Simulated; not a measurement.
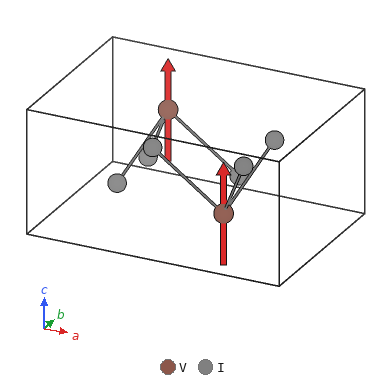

Drawn in the ball-and-stick manner and seen slightly off an axis. The edges of the simulation cell are marked. Arrows are the site magnetic moments above 0.25 μB (those induced on non-metal atoms are left out); longer means larger, and red and blue are up and down (without spin-orbit coupling the axis itself is arbitrary).

This is the state reached for VI3. The numbers come from DFT PBEsol, scalar-relativistic, plane waves, PAW, using a basis cut at 420 eV, Brillouin-zone sampling on a 6×6×10 mesh, Gaussian smearing of 0.1 eV, collinear spins.

Q: What do the arrows say about the order?

A: Ferromagnetic (within this cell). Site moments: 2 V +1.9 μB. The net spin moment of the whole cell is 4.0 μB.

Origin of the cell: a structure listed in the Materials Project. It was relaxed at fixed volume with DFT PBEsol, scalar-relativistic, plane waves, PAW.

Run time: the PBEsol fixed-volume relaxation behind this (8 atoms in its input) took 4 min of wall time on 2 threads of Intel Xeon 6975P-C (Granite Rapids), with a peak memory of 1.7 GiB. The host was shared, and the program was a development build.
